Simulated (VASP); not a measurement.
# Neighbours in SmS, shell by shell

SmS, cubic, space group Fm3̄m (No. 225); a = 5.808 Å. Cell and atoms were relaxed with LDA+U in VASP.

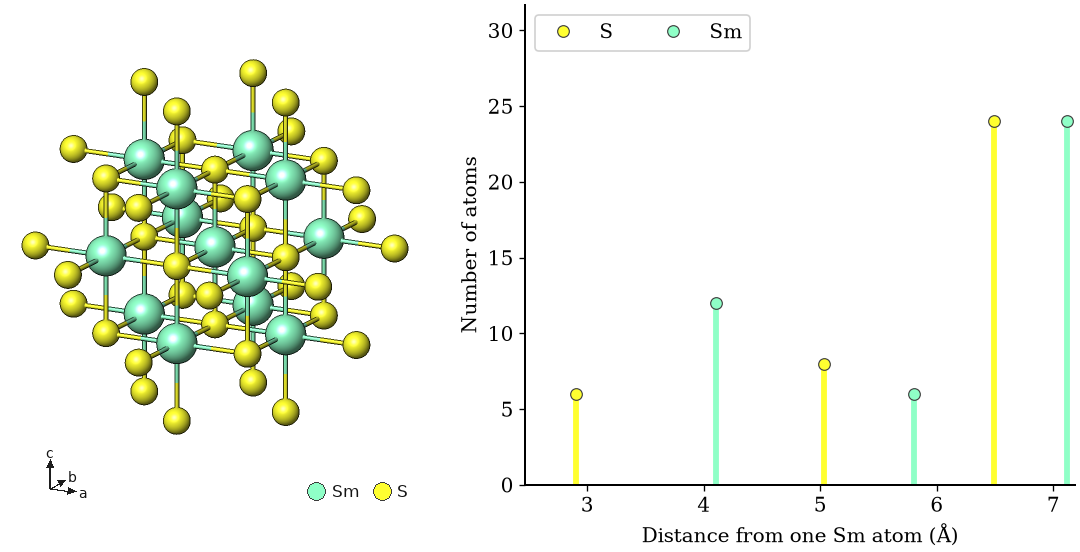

Counting outward from one Sm, the atoms come in shells: 6 S at 2.90 Å, 12 Sm at 4.11 Å, 8 S at 5.03 Å and 6 Sm at 5.81 Å. A pair distribution function has its peaks at these distances, each broadened by the atoms' motion. The nearest other Sm atoms lie 4.11 Å away, 1.41 times as far as the first shell.

| distance (Å) | element | atoms |
| --- | --- | --- |
| 2.904 | S | 6 |
| 4.107 | Sm | 12 |
| 5.030 | S | 8 |
| 5.808 | Sm | 6 |
| 6.493 | S | 24 |
| 7.113 | Sm | 24 |

Run time: 5.3 min on 2 MPI ranks of AMD EPYC 7R43 (Zen 3), shared host (VASP, cell relaxation, LDA+U, spin-polarised, SmS, 2 atoms, k-mesh 10×10×10, cutoff 450 eV).
